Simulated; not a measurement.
The system is NaNiO2, space group C2/m.

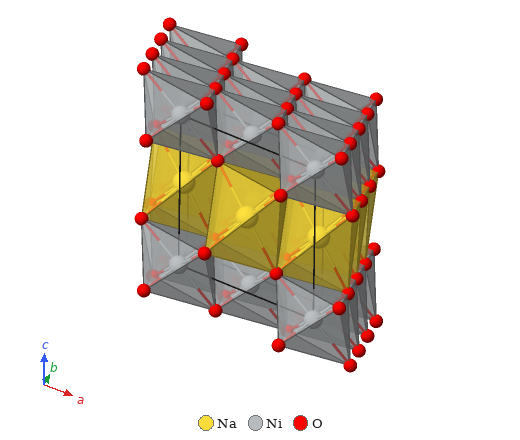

The structure (sodium yellow, nickel light grey, oxygen red). 1×3×1 conventional cells are drawn. Some periodic images of atoms are drawn too.

```xyz
4
Lattice="2.6650 -1.4300 0.0000 2.6650 1.4300 0.0000 -1.9577 0.0000 5.2360" Properties=species:S:1:pos:R:3 pbc="T T T"
Na    1.6862    0.0000    2.6180
Ni    0.0000    0.0000    0.0000
O    -0.0746    0.0000    4.1626
O     3.4469    0.0000    1.0734
```

Computed with an electronic-structure code: PBEsol with U = 6 eV on Ni d; plane-wave spin-polarised DFT, collinear, default PAW files, self-consistent single point. Run with cutoff 420 eV, 12×12×6 k-mesh, Fermi-Dirac occupations, smearing width 0.05 eV, search for lower states off, initial order ferro +, supercell matrix ([1, 0, 0], [0, 1, 0], [0, 0, 1]), start orbitals matrices of the lowest run, PAW set soft 2, starting moments 0 2 0 0 μB. The run is spin-polarised. Functional: PBEsol with U = 6 eV on Ni d. The cell is a database entry; whether it is the phase that this substance takes at low temperature was not checked, so the results belong to this structure alone. The program's own search for lower states was off in the run that this rests on. This state has no gap, for one spin at least.

**Question.** Predict the site moment.

The site moments add up to 0.97 μB, near the cell's 1.00 μB; the rest lies between the atoms. Symmetry leaves 3 kinds of site among the 4 atoms, and equivalent atoms carry values of equal size. Of the site moment by atom, the largest in size is 1.14 μB, on Ni2.

Site moment by atom:

```
atom  site moment (μB)
 Na1              0.00
 Ni2              1.14
  O3             -0.09
  O4             -0.09
```

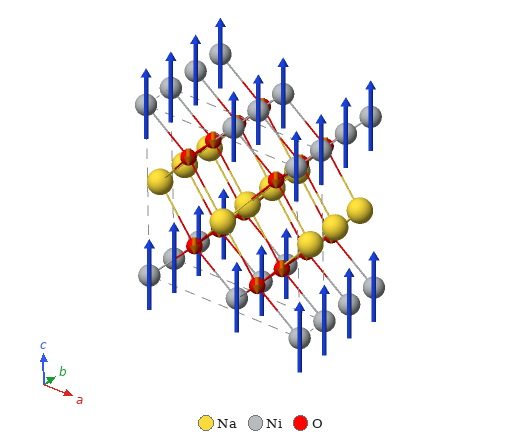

Site moment as arrows, the longest 1.14 μB. Up and down stand for the sign. Arrows give size and sign along the axis of quantisation, drawn up and down the page. Each arrow also spans its atom, so small moments look longer than they are. The two directions have two colours. 1×3×1 conventional cells are drawn.

Run time: 13 s on 4 threads of Intel Xeon at 2.70GHz, shared host (SCF, PBEsol+U, spin-polarised, NaNiO2, 4 atoms, k-mesh 12×12×6, cutoff 420 eV).

[Logs and program files are shortened in this print: banners, set-up blocks, solver, clock and traceback lines can be left out without a mark of their own.]

[Logs are printed without paths, hosts, clocks, repeated set-up lines and the standing remarks that a program may print on its own settings, such as how far it seeks lower states.]

[Hosts, paths, dates, database ids (printed as entryN), source tags and the programs' standing remarks are cut or masked in the printed files.]

[Where a cell is said to come from a database of computed structures, the database is the Materials Project.]
